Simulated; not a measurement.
# Formation energy of As_O in La₂O₃

As on an O site (As_O) in La₂O₃ (P3̄m1), in a supercell of 90 atoms, by PBEsol. Formation energies are given with chemical potentials of the pure elements. For O that is the O-rich limit. Other conditions shift all charge states alike, by an amount that depends on the compounds of As too. The solid line is the lowest formation energy, dotted lines continue each charge state, and the slope is the charge.

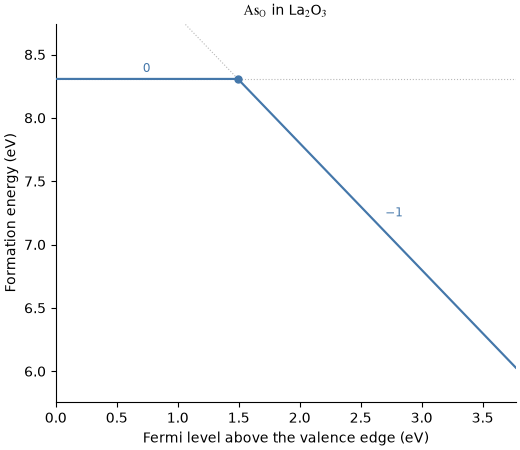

As the Fermi level rises through the gap, the lowest state goes 0 → −1. The transition level is ε(0/−1) = 1.49 eV, counted from the valence edge.

| charge state | formation energy at the valence edge (eV) | at the conduction edge (eV) |
| --- | --- | --- |
| 0 | 8.31 | 8.31 |
| −1 | 9.80 | 6.03 |

Charge states from 0 to −1 were run. The corrections for finite cell size reach 0.08 eV. PBEsol gives a gap of 3.77 eV, probably less than the measured one, and it can misplace deep levels by an eV or more. As is taken from the pure element. If one of its compounds is more stable under these conditions, the defect costs more, by the same amount in every charge state.

Values given without a source come from calculations.

Measured cost of this study's runs, whether or not they are used above, all on 4 threads of Arm Neoverse V1, shared host:

| run | level | formula | atoms | charge | k-mesh | cutoff | runs | wall time |
| --- | --- | --- | --- | --- | --- | --- | --- | --- |
| relaxation of atoms | PBEsol | La36AsO53 | 90 | -1 | 1×1×1 | 420 eV | 1 | 7 min |
| relaxation of atoms | PBEsol, spin-polarised | La36AsO53 | 90 | 0 | 1×1×1 | 420 eV | 1 | 21 min |
| relaxation of atoms | PBEsol | La2O3 | 5 in the unit cell | 0 | 1×1×1 | 420 eV | 1 | 57 s |
| SCF and bands | PBEsol | La2O3 | 5 | 0 | 8×8×5 | 420 eV | 2 | 5 to 5.2 s each |
| SCF, from a saved state | PBEsol | La36AsO53 | 90 | -1 | 2×2×2 | 420 eV | 1 | 9.4 min |
| SCF, from a saved state | PBEsol, spin-polarised | La36AsO53 | 90 | 0 | 2×2×2 | 420 eV | 1 | 23 min |
| SCF and fields at the nuclei, from a saved state | PBEsol, spin-polarised | La36AsO53 | 90 | 0 | 2×2×2 | 420 eV | 1 | 16 min |
| SCF | PBEsol | La2O3 | 90 | 0 | 2×2×2 | 420 eV | 1 | 2.4 min |
| place-levels (post-processing) | PBEsol | La36AsO53 | 90 | 0 | – | – | 1 | 0.32 s |

Each time is that of one step. Some steps read the files of earlier runs, which need not all be listed here.
